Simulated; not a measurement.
# Relaxation around Ti on the Sn site in SnO₂

Ti on the Sn site in SnO₂, a crystal with space group P4₂/mnm: neutral, in a supercell of 72 atoms. The atoms were relaxed with r²SCAN.

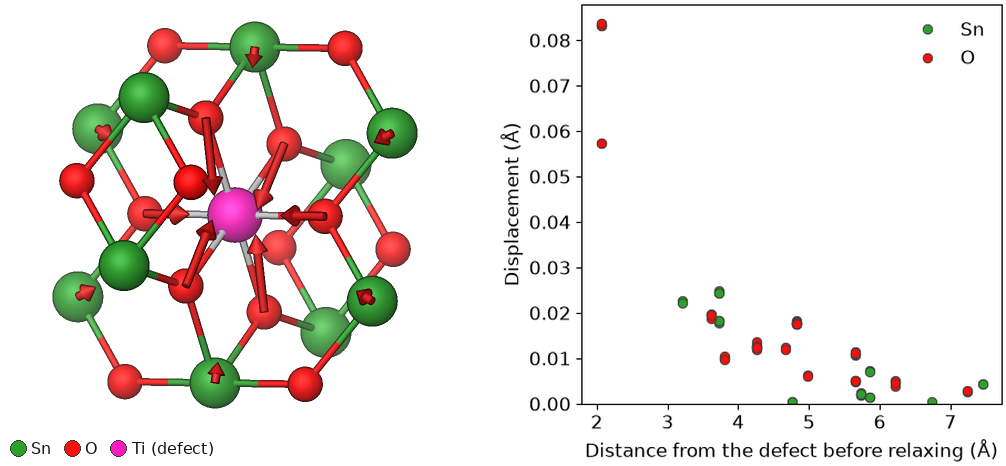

Left: the surroundings of the defect before relaxing, with arrows 18 times as long as the displacements. Right: how far each other atom moves.

The nearest neighbours of the Ti atom are six O. Their distance from it shrinks from 2.06 to 1.99 Å on average. The largest displacement of another atom is 0.08 Å; beyond 4.8 Å, half the shortest distance between a defect and its periodic image, no atom moves by more than 0.02 Å.

Cost of the run (relaxation of atoms, r2SCAN, TiSn23O48, 72 atoms, k-mesh 1×1×1, cutoff 500 eV): 2.3 min of wall time on 4 threads of Arm Neoverse V2, shared host.
